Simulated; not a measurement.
# Co3W: convergence and cost

Aim, for Co3W: test the occupation rule and width.

Computed with an electronic-structure code (DFT PBEsol, scalar-relativistic, plane waves, PAW, unless a step's input says otherwise).

2 further runs of the same task are left out: 1 that didn't finish, 1 set aside as unsound or not needed. Runs told in other sessions of the task aren't counted.

## Step 1: The system as given

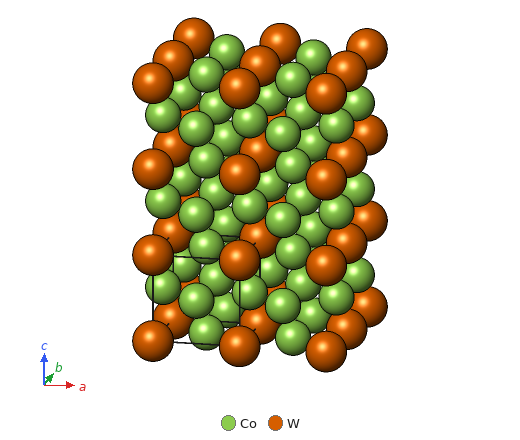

The starting structure, seen slightly off an axis (cobalt green, tungsten orange). 2×2×3 cells are drawn. Atoms on the faces are drawn again on the opposite ones.

As a file:

```cif
data_structure
_symmetry_space_group_name_H-M 'P 1'
_symmetry_Int_Tables_number 1
_cell_length_a 3.5669
_cell_length_b 3.5669
_cell_length_c 3.5669
_cell_angle_alpha 90.000
_cell_angle_beta 90.000
_cell_angle_gamma 90.000
_cell_volume 45.38
loop_
_atom_site_label
_atom_site_type_symbol
_atom_site_fract_x
_atom_site_fract_y
_atom_site_fract_z
_atom_site_occupancy
Co1 Co 0.50000 0.50000 0.00000 1
Co2 Co 0.50000 0.00000 0.50000 1
Co3 Co 0.00000 0.50000 0.50000 1
W1 W 0.00000 0.00000 0.00000 1
```

Source of the structure: the Materials Project (structure only). It is taken as it stands there.

## Step 2: The base input

Contents of input.yaml:

```yaml
crystal:
  lattice:
    - [3.5668730067, 0.0, 0.0]
    - [0.0, 3.5668730067, 0.0]
    - [0.0, 0.0, 3.5668730067]
  atoms:
    - { symbol: Co, position: [0.5, 0.5, 0.0], spin: -0.24 }
    - { symbol: Co, position: [0.5, 0.0, 0.5], spin: -0.24 }
    - { symbol: Co, position: [0.0, 0.5, 0.5], spin: -0.24 }
    - { symbol: W, position: [0.0, 0.0, 0.0] }
basis:
  ecutwfc: 420
kpoints:
  mp_grid: { grid: [12, 12, 12] }
hamiltonian:
  xc: pbesol
scf:
  occupations: { method: gaussian, width: 0.1 }
output:
  forces: true
  stress: true
  eigenvalues: true
  populations: true
  write_density: true
  write_potential: true
  elf: true
  volumetric_format: npy
magnetization:
  spin_polarized: true
```

Its results, from an earlier run: -6383.9798 eV/atom at zero smearing, pressure -4.07 GPa, largest force 0.000 eV/Å, no gap on the mesh, site moments Co -0.25 (×3), W +0.07 μB, in 12 SCF cycles and 34 s.

## Step 3: Occupation rule and width set to Gaussian 0.2 eV

Contents of input.yaml:

```yaml
crystal:
  lattice:
    - [3.5668730067, 0.0, 0.0]
    - [0.0, 3.5668730067, 0.0]
    - [0.0, 0.0, 3.5668730067]
  atoms:
    - { symbol: Co, position: [0.5, 0.5, 0.0], spin: -0.27 }
    - { symbol: Co, position: [0.5, 0.0, 0.5], spin: -0.27 }
    - { symbol: Co, position: [0.0, 0.5, 0.5], spin: -0.27 }
    - { symbol: W, position: [0.0, 0.0, 0.0] }
basis:
  ecutwfc: 420
kpoints:
  mp_grid: { grid: [12, 12, 12] }
hamiltonian:
  xc: pbesol
scf:
  occupations: { method: gaussian, width: 0.2 }
output:
  forces: true
  stress: true
  eigenvalues: true
  populations: true
magnetization:
  spin_polarized: true
```

Launch:

```
$ dft run input.yaml --threads 1 --pin off --max-ram 2560MiB --backend cpu --events-out ev --progress --plain --runs-dir out
```

What it wrote (excerpt; [...] marks lines left out):

```text
Warning: RAYON_NUM_THREADS=1 ignored (pool sized by the plan → 1); use --threads N
[...]
Pseudopotentials: kind: paw
Pseudopotential: Co, paw, valence charge 17, recommended cutoff 420 eV (normal), Co.paw
Pseudopotential: W, paw, valence charge 14, recommended cutoff 420 eV (normal), W.paw
Functional definition: PBEsol
[...]
Crystal: 4 atoms, lattice volume = 45.380 Å³
Basis set: ecut = 420 eV, 895 PW (Γ), exchange–correlation on 48×48×48 points (8 copies of the dense FFT grid, shifted against one another)
Bands: 40, of which v1, the nominal top of the filled ones, is band 33 counted from 1 (32 counted from 0)
Symmetry: 48 space group operations
Space group: Pm-3m (ITA 221), of the structure as read, at distance tolerance 3.6e-5 Å
Magnetic group: BNS 221.92 (UNI 1594), of the structure as read, at distance tolerance 3.6e-5 Å
k-points: 84 of 1728
[...]
Starting moments: Σ|m| = 0.81 μB on 3 of 4 sites
[...]
SCF iter   1: F=—  HF=-25535.128999 eV  |F-HF|=—  |Δ(HF+E_count)|=         —  Δρ=9.49e-2 (↑5.50e-2 ↓9.49e-2)  dr2=5.54e0  dr2_m=2.17e-1  M=-0.155 μB ∫|m|=0.234 μB  β_m=0.30  ethr=3.10e-3  ⟨swp⟩=4.3  Hψ=20322  notcnv=0
[...]
spin=Collinear: Kerker preconditioning applied to the charge; magnetization (m = ρ↑ − ρ↓) channel mixes plain (no charge-response kernel on spin).
[...]
Starting moments: Σ|m| = 13 μB on 4 of 4 sites
[...]
spin=Collinear: Kerker preconditioning applied to the charge; magnetization (m = ρ↑ − ρ↓) channel mixes plain (no charge-response kernel on spin).
[...]
WARN: the starting moments were not kept: the SCF closed with an absolute magnetisation of 1.1e-5 μB, where they sum to 0.81 μB in size (3 sites). That is at most 0.1 of that sum. Measured as dr2_m measures the in/out step, that magnetisation stands 8.9e-11 eV from none, at or under the [...]
SCF converged after 15 iterations
Magnetization: -0.0000 μB (32.5000 up, 32.5000 down)
Absolute magnetization: 0.0000 μB (∫|ρ↑−ρ↓|, with the PAW one-centre terms)
Spin contamination: 0.0000 ħ² per cell (⟨S²⟩ above its minimum at these occupations)
Per-site moments (μB) at R_I (Å): [(-3.2132651878910963e-6, 1.0403910374008882), (-3.2132651881474178e-6, 1.0403910374008882), (-3.2132651881752064e-6, 1.0403910374008882), (1.0108885934667494e-6, 1.0403910374008882)]
Free energy (F): -25535.952430 eV
[...]
E sigma→0 (E₀):  -25535.915575 eV
Entropy (-TS):   -0.073710 eV (-18.427 meV/atom)
Fermi energy:    21.361566 eV
[...]
--- Forces (eV/Å), atoms counted from 1 ---
  atom   1  Co     0.00000000     0.00000000     0.00000000
  atom   2  Co     0.00000000    -0.00000000    -0.00000000
  atom   3  Co     0.00000000    -0.00000000    -0.00000000
  atom   4  W     -0.00000000    -0.00000000     0.00000000
[...]
--- Stress (GPa, compression-positive) ---
       -4.231797      -0.000000       0.000000
       -0.000000      -4.231797       0.000000
        0.000000       0.000000      -4.231797
  P = ⅓ Tr σ = -4.2318 GPa (-42.318 kbar)
--- Band table (eV; the first three rows and the last of 168) ---
[...]
--- Löwdin populations: 4 sites ---
  site symbol       q [e]    m [muB]
     0     Co     16.7626    -0.0000
     1     Co     16.7626    -0.0000
     2     Co     16.7626    -0.0000
     3      W     13.9479     0.0000
  spilling = 0.011760 (of n_electrons = 65.000000)
```

It took 81 s on 1 thread of Intel Xeon Platinum 8259CL at 2.50GHz (Skylake/Cascade Lake), shared host; peak memory 0.62 GiB.

Result: -6383.9789 eV/atom at zero smearing, pressure -4.23 GPa and no gap on the mesh. The log warns that the starting moments were lost.

## Step 4: Occupation rule and width: Gaussian 0.5 eV

Changes to input.yaml since step 3:

```diff
@@ -17,3 +17,3 @@
 scf:
-  occupations: { method: gaussian, width: 0.2 }
+  occupations: { method: gaussian, width: 0.5 }
 output:
```

Launch:

```
$ dft run input.yaml --threads 1 --pin off --max-ram 2560MiB --backend cpu --events-out ev --progress --plain --runs-dir out
```

What it wrote (excerpt; [...] marks lines left out):

```text
Warning: RAYON_NUM_THREADS=1 ignored (pool sized by the plan → 1); use --threads N
band count auto-derived: 41 (N_el = 65.0; filled up to band 33; 40 by the electrons, moments and atoms)
[...]
[... 4 set-up lines as earlier in the session ...]
[...]
Crystal: 4 atoms, lattice volume = 45.380 Å³
Basis set: ecut = 420 eV, 895 PW (Γ), exchange–correlation on 48×48×48 points (8 copies of the dense FFT grid, shifted against one another)
Bands: 41, of which v1, the nominal top of the filled ones, is band 33 counted from 1 (32 counted from 0)
[... 2 set-up lines as earlier in the session ...]
Magnetic group: BNS 221.92 (UNI 1594), of the structure as read, at distance tolerance 3.6e-5 Å
k-points: 84 of 1728
[...]
Starting moments: Σ|m| = 0.81 μB on 3 of 4 sites
[...]
WARN: the starting moments were not kept: the SCF closed with an absolute magnetisation of 3.9e-6 μB, where they sum to 0.81 μB in size (3 sites). That is at most 0.1 of that sum. Measured as dr2_m measures the in/out step, that magnetisation stands 8.8e-12 eV from none, at or under the [...]
Per-site moments (μB) at R_I (Å): [(9.892115227973973e-7, 1.0403910374008882), (9.89211522173343e-7, 1.0403910374008882), (9.892115225030017e-7, 1.0403910374008882), (-4.99352188403935e-7, 1.0403910374008882)]
Free energy (F): -25536.128891 eV
[...]
E sigma→0 (E₀):  -25535.913817 eV
Entropy (-TS):   -0.430148 eV (-107.537 meV/atom)
Fermi energy:    21.388511 eV
[...]
--- Forces (eV/Å), atoms counted from 1 ---
  atom   1  Co     0.00000000     0.00000000     0.00000000
  atom   2  Co     0.00000000    -0.00000000     0.00000000
  atom   3  Co     0.00000000    -0.00000000     0.00000000
  atom   4  W     -0.00000000     0.00000000    -0.00000000
[...]
--- Stress (GPa, compression-positive) ---
       -3.311190      -0.000000       0.000000
       -0.000000      -3.311190       0.000000
        0.000000       0.000000      -3.311190
  P = ⅓ Tr σ = -3.3112 GPa (-33.112 kbar)
--- Band table (eV; the first three rows and the last of 168) ---
[...]
--- Löwdin populations: 4 sites ---
  site symbol       q [e]    m [muB]
     0     Co     16.7599     0.0000
     1     Co     16.7599     0.0000
     2     Co     16.7599     0.0000
     3      W     13.9563    -0.0000
  spilling = 0.011755 (of n_electrons = 65.000000)
```

Wall time 35 s (1 thread of Intel Xeon Platinum 8259CL at 2.50GHz (Skylake/Cascade Lake), shared host); peak memory 0.61 GiB.

Read-out: -6383.9785 eV/atom at zero smearing, pressure -3.31 GPa and no gap on the mesh. The log warns that the starting moments were lost.

## Step 5: Occupation rule and width: Fermi–Dirac 0.02 eV

Changes to input.yaml since step 4:

```diff
@@ -17,3 +17,3 @@
 scf:
-  occupations: { method: gaussian, width: 0.5 }
+  occupations: { method: fermi_dirac, width: 0.02 }
 output:
```

Launch:

```
$ dft run input.yaml --threads 1 --pin off --max-ram 2560MiB --backend cpu --events-out ev --progress --plain --runs-dir out
```

What it wrote (excerpt; [...] marks lines left out):

```text
Warning: RAYON_NUM_THREADS=1 ignored (pool sized by the plan → 1); use --threads N
[...]
[... 4 set-up lines as earlier in the session ...]
[...]
Crystal: 4 atoms, lattice volume = 45.380 Å³
Basis set: ecut = 420 eV, 895 PW (Γ), exchange–correlation on 48×48×48 points (8 copies of the dense FFT grid, shifted against one another)
Bands: 40, of which v1, the nominal top of the filled ones, is band 33 counted from 1 (32 counted from 0)
[... 2 set-up lines as earlier in the session ...]
Magnetic group: BNS 221.92 (UNI 1594), of the structure as read, at distance tolerance 3.6e-5 Å
k-points: 84 of 1728
[...]
Starting moments: Σ|m| = 0.81 μB on 3 of 4 sites
[...]
Free energy (F): -25535.921323 eV
[...]
E sigma→0 (E₀):  -25535.919529 eV
Entropy (-TS):   -0.003588 eV (-0.897 meV/atom)
Fermi energy:    21.352491 eV
[...]
--- Forces (eV/Å), atoms counted from 1 ---
  atom   1  Co     0.00000000     0.00000000     0.00000000
  atom   2  Co    -0.00000000    -0.00000000     0.00000000
  atom   3  Co     0.00000000    -0.00000000     0.00000000
  atom   4  W     -0.00000000     0.00000000    -0.00000000
[...]
--- Stress (GPa, compression-positive) ---
       -4.023307      -0.000000       0.000000
        0.000000      -4.023307       0.000000
        0.000000       0.000000      -4.023307
  P = ⅓ Tr σ = -4.0233 GPa (-40.233 kbar)
--- Band table (eV; the first three rows and the last of 168) ---
[...]
--- Löwdin populations: 4 sites ---
  site symbol       q [e]    m [muB]
     0     Co     16.7626    -0.2770
     1     Co     16.7626    -0.2770
     2     Co     16.7626    -0.2770
     3      W     13.9473     0.1281
  spilling = 0.011766 (of n_electrons = 65.000000)
```

Run time: 36 s. Hardware: 1 thread of Intel Xeon Platinum 8259CL at 2.50GHz (Skylake/Cascade Lake), shared host; peak memory 0.59 GiB.

Result: -6383.9799 eV/atom at zero smearing, pressure -4.02 GPa and no gap on the mesh. Site moments in spheres: Co -0.28 (×3), W +0.08 μB; cell moment -0.67 μB.

## Step 6: Occupation rule and width set to Fermi–Dirac 0.05 eV

Changes to input.yaml since step 5:

```diff
@@ -17,3 +17,3 @@
 scf:
-  occupations: { method: fermi_dirac, width: 0.02 }
+  occupations: { method: fermi_dirac, width: 0.05 }
 output:
```

Launch:

```
$ dft run input.yaml --threads 1 --pin off --max-ram 2560MiB --backend cpu --events-out ev --progress --plain --runs-dir out
```

What it wrote (excerpt; [...] marks lines left out):

```text
[...]
SCF converged after 13 iterations
Magnetization: -0.5321 μB (32.2340 up, 32.7660 down)
Absolute magnetization: 0.8073 μB (∫|ρ↑−ρ↓|, with the PAW one-centre terms)
Spin contamination: 0.0102 ħ² per cell (⟨S²⟩ above its minimum at these occupations)
Per-site moments (μB) at R_I (Å): [(-0.22090210539120245, 1.0403910374008882), (-0.22090210539120284, 1.0403910374008882), (-0.2209021053912027, 1.0403910374008882), (0.06581865532846168, 1.0403910374008882)]
Free energy (F): -25535.931397 eV
[...]
E sigma→0 (E₀):  -25535.918519 eV
Entropy (-TS):   -0.025756 eV (-6.439 meV/atom)
Fermi energy:    21.357783 eV
[...]
--- Forces (eV/Å), atoms counted from 1 ---
  atom   1  Co    -0.00000000    -0.00000000     0.00000000
  atom   2  Co    -0.00000000    -0.00000000     0.00000000
  atom   3  Co     0.00000000     0.00000000     0.00000000
  atom   4  W     -0.00000000     0.00000000     0.00000000
[...]
--- Stress (GPa, compression-positive) ---
       -4.107533       0.000000       0.000000
        0.000000      -4.107533       0.000000
        0.000000       0.000000      -4.107533
  P = ⅓ Tr σ = -4.1075 GPa (-41.075 kbar)
--- Band table (eV; the first three rows and the last of 168) ---
[...]
--- Löwdin populations: 4 sites ---
  site symbol       q [e]    m [muB]
     0     Co     16.7626    -0.2219
     1     Co     16.7626    -0.2219
     2     Co     16.7626    -0.2219
     3      W     13.9475     0.1045
  spilling = 0.011765 (of n_electrons = 65.000000)
```

Run time: 40 s. Hardware: 1 thread of Intel Xeon Platinum 8259CL at 2.50GHz (Skylake/Cascade Lake), shared host; peak memory 0.6 GiB.

Read-out: -6383.9796 eV/atom at zero smearing, pressure -4.11 GPa and no gap on the mesh. Site moments in spheres: Co -0.22 (×3), W +0.07 μB; cell moment -0.53 μB.

## Step 7: Occupation rule and width set to Fermi–Dirac 0.1 eV

Changes to input.yaml since step 6:

```diff
@@ -17,3 +17,3 @@
 scf:
-  occupations: { method: fermi_dirac, width: 0.05 }
+  occupations: { method: fermi_dirac, width: 0.1 }
 output:
```

Launch:

```
$ dft run input.yaml --threads 1 --pin off --max-ram 2560MiB --backend cpu --events-out ev --progress --plain --runs-dir out
```

What it wrote (excerpt; [...] marks lines left out):

```text
Warning: RAYON_NUM_THREADS=1 ignored (pool sized by the plan → 1); use --threads N
[...]
[... 4 set-up lines as earlier in the session ...]
[...]
Crystal: 4 atoms, lattice volume = 45.380 Å³
Basis set: ecut = 420 eV, 895 PW (Γ), exchange–correlation on 48×48×48 points (8 copies of the dense FFT grid, shifted against one another)
Bands: 40, of which v1, the nominal top of the filled ones, is band 33 counted from 1 (32 counted from 0)
[... 2 set-up lines as earlier in the session ...]
Magnetic group: BNS 221.92 (UNI 1594), of the structure as read, at distance tolerance 3.6e-5 Å
k-points: 84 of 1728
[...]
Starting moments: Σ|m| = 0.81 μB on 3 of 4 sites
[...]
WARN: the starting moments were not kept: the SCF closed with an absolute magnetisation of 1.1e-5 μB, where they sum to 0.81 μB in size (3 sites). That is at most 0.1 of that sum. Measured as dr2_m measures the in/out step, that magnetisation stands 9.2e-11 eV from none, at or under the [...]
Per-site moments (μB) at R_I (Å): [(-3.216266160822453e-6, 1.0403910374008882), (-3.2162661605713196e-6, 1.0403910374008882), (-3.21626616064833e-6, 1.0403910374008882), (1.019322181552832e-6, 1.0403910374008882)]
Free energy (F): -25535.974437 eV
[...]
E sigma→0 (E₀):  -25535.917394 eV
Entropy (-TS):   -0.114087 eV (-28.522 meV/atom)
Fermi energy:    21.366079 eV
[...]
--- Forces (eV/Å), atoms counted from 1 ---
  atom   1  Co     0.00000000     0.00000000    -0.00000000
  atom   2  Co     0.00000000    -0.00000000    -0.00000000
  atom   3  Co     0.00000000    -0.00000000    -0.00000000
  atom   4  W     -0.00000000    -0.00000000    -0.00000000
[...]
--- Stress (GPa, compression-positive) ---
       -4.134955      -0.000000      -0.000000
       -0.000000      -4.134955       0.000000
       -0.000000       0.000000      -4.134955
  P = ⅓ Tr σ = -4.1350 GPa (-41.350 kbar)
--- Band table (eV; the first three rows and the last of 168) ---
[...]
--- Löwdin populations: 4 sites ---
  site symbol       q [e]    m [muB]
     0     Co     16.7624    -0.0000
     1     Co     16.7624    -0.0000
     2     Co     16.7624    -0.0000
     3      W     13.9484     0.0000
  spilling = 0.011760 (of n_electrons = 65.000000)
```

Run time: 85 s. Hardware: 1 thread of Intel Xeon Platinum 8259CL at 2.50GHz (Skylake/Cascade Lake), shared host; peak memory 0.62 GiB.

This run gives -6383.9793 eV/atom at zero smearing, pressure -4.13 GPa and no gap on the mesh. The log warns that the starting moments were lost.

## Step 8: Occupation rule and width set to Fermi–Dirac 0.3 eV

Changes to input.yaml since step 7:

```diff
@@ -17,3 +17,3 @@
 scf:
-  occupations: { method: fermi_dirac, width: 0.1 }
+  occupations: { method: fermi_dirac, width: 0.3 }
 output:
```

Launch:

```
$ dft run input.yaml --threads 1 --pin off --max-ram 2560MiB --backend cpu --events-out ev --progress --plain --runs-dir out
```

What it wrote (excerpt; [...] marks lines left out):

```text
Warning: RAYON_NUM_THREADS=1 ignored (pool sized by the plan → 1); use --threads N
band count auto-derived: 42 (N_el = 65.0; filled up to band 33; 40 by the electrons, moments and atoms)
[...]
[... 4 set-up lines as earlier in the session ...]
[...]
Crystal: 4 atoms, lattice volume = 45.380 Å³
Basis set: ecut = 420 eV, 895 PW (Γ), exchange–correlation on 48×48×48 points (8 copies of the dense FFT grid, shifted against one another)
Bands: 42, of which v1, the nominal top of the filled ones, is band 33 counted from 1 (32 counted from 0)
[... 2 set-up lines as earlier in the session ...]
Magnetic group: BNS 221.92 (UNI 1594), of the structure as read, at distance tolerance 3.6e-5 Å
k-points: 84 of 1728
[...]
Starting moments: Σ|m| = 0.81 μB on 3 of 4 sites
[...]
WARN: the starting moments were not kept: the SCF closed with an absolute magnetisation of 3.3e-6 μB, where they sum to 0.81 μB in size (3 sites). That is at most 0.1 of that sum. Measured as dr2_m measures the in/out step, that magnetisation stands 6.5e-12 eV from none, at or under the [...]
Per-site moments (μB) at R_I (Å): [(-8.530261196542293e-7, 1.0403910374008882), (-8.530261202790088e-7, 1.0403910374008882), (-8.530261198024251e-7, 1.0403910374008882), (3.7458342567412853e-7, 1.0403910374008882)]
Free energy (F): -25536.471454 eV
[...]
E sigma→0 (E₀):  -25535.855512 eV
Entropy (-TS):   -1.231884 eV (-307.971 meV/atom)
Fermi energy:    21.394612 eV
[...]
--- Forces (eV/Å), atoms counted from 1 ---
  atom   1  Co     0.00000000     0.00000000     0.00000000
  atom   2  Co     0.00000000    -0.00000000     0.00000000
  atom   3  Co     0.00000000    -0.00000000     0.00000000
  atom   4  W     -0.00000000    -0.00000000     0.00000000
[...]
--- Stress (GPa, compression-positive) ---
       -1.013362      -0.000000       0.000000
       -0.000000      -1.013362       0.000000
        0.000000       0.000000      -1.013362
  P = ⅓ Tr σ = -1.0134 GPa (-10.134 kbar)
--- Band table (eV; the first three rows and the last of 168) ---
[...]
--- Löwdin populations: 4 sites ---
  site symbol       q [e]    m [muB]
     0     Co     16.7520    -0.0000
     1     Co     16.7520    -0.0000
     2     Co     16.7520    -0.0000
     3      W     13.9797     0.0000
  spilling = 0.011758 (of n_electrons = 65.000000)
```

Wall time 44 s (1 thread of Intel Xeon Platinum 8259CL at 2.50GHz (Skylake/Cascade Lake), shared host); peak memory 0.61 GiB.

Result: -6383.9639 eV/atom at zero smearing, pressure -1.01 GPa and no gap on the mesh. The log warns that the starting moments were lost.

## Step 9: Occupation rule and width set to Fermi–Dirac 0.5 eV

Changes to input.yaml since step 8:

```diff
@@ -17,3 +17,3 @@
 scf:
-  occupations: { method: fermi_dirac, width: 0.3 }
+  occupations: { method: fermi_dirac, width: 0.5 }
 output:
```

Launch:

```
$ dft run input.yaml --threads 1 --pin off --max-ram 2560MiB --backend cpu --events-out ev --progress --plain --runs-dir out
```

What it wrote (excerpt; [...] marks lines left out):

```text
Warning: RAYON_NUM_THREADS=1 ignored (pool sized by the plan → 1); use --threads N
band count auto-derived: 44 (N_el = 65.0; filled up to band 33; 40 by the electrons, moments and atoms)
[...]
[... 4 set-up lines as earlier in the session ...]
[...]
Crystal: 4 atoms, lattice volume = 45.380 Å³
Basis set: ecut = 420 eV, 895 PW (Γ), exchange–correlation on 48×48×48 points (8 copies of the dense FFT grid, shifted against one another)
Bands: 44, of which v1, the nominal top of the filled ones, is band 33 counted from 1 (32 counted from 0)
[... 2 set-up lines as earlier in the session ...]
Magnetic group: BNS 221.92 (UNI 1594), of the structure as read, at distance tolerance 3.6e-5 Å
k-points: 84 of 1728
[...]
Starting moments: Σ|m| = 0.81 μB on 3 of 4 sites
[...]
WARN: the starting moments were not kept: the SCF closed with an absolute magnetisation of 2.4e-6 μB, where they sum to 0.81 μB in size (3 sites). That is at most 0.1 of that sum. Measured as dr2_m measures the in/out step, that magnetisation stands 1.3e-12 eV from none, at or under the [...]
Per-site moments (μB) at R_I (Å): [(-4.500449407944107e-7, 1.0403910374008882), (-4.500449406292236e-7, 1.0403910374008882), (-4.500449408647442e-7, 1.0403910374008882), (6.031478872153517e-7, 1.0403910374008882)]
Free energy (F): -25537.648442 eV
[...]
E sigma→0 (E₀):  -25535.742540 eV
Entropy (-TS):   -3.811804 eV (-952.951 meV/atom)
Fermi energy:    21.432081 eV
[...]
--- Forces (eV/Å), atoms counted from 1 ---
  atom   1  Co     0.00000000    -0.00000000    -0.00000000
  atom   2  Co     0.00000000    -0.00000000     0.00000000
  atom   3  Co     0.00000000    -0.00000000     0.00000000
  atom   4  W     -0.00000000    -0.00000000     0.00000000
[...]
--- Stress (GPa, compression-positive) ---
        5.931040       0.000000       0.000000
        0.000000       5.931040       0.000000
        0.000000       0.000000       5.931040
  P = ⅓ Tr σ = 5.9310 GPa (59.310 kbar)
--- Band table (eV; the first three rows and the last of 168) ---
[...]
--- Löwdin populations: 4 sites ---
  site symbol       q [e]    m [muB]
     0     Co     16.7306    -0.0000
     1     Co     16.7306    -0.0000
     2     Co     16.7306    -0.0000
     3      W     14.0397     0.0000
  spilling = 0.011822 (of n_electrons = 65.000000)
```

It took 43 s on 1 thread of Intel Xeon Platinum 8259CL at 2.50GHz (Skylake/Cascade Lake), shared host; peak memory 0.61 GiB.

Result: -6383.9356 eV/atom at zero smearing, pressure 5.93 GPa and no gap on the mesh. The log warns that the starting moments were lost.

(Continued in part 2 of 2.)
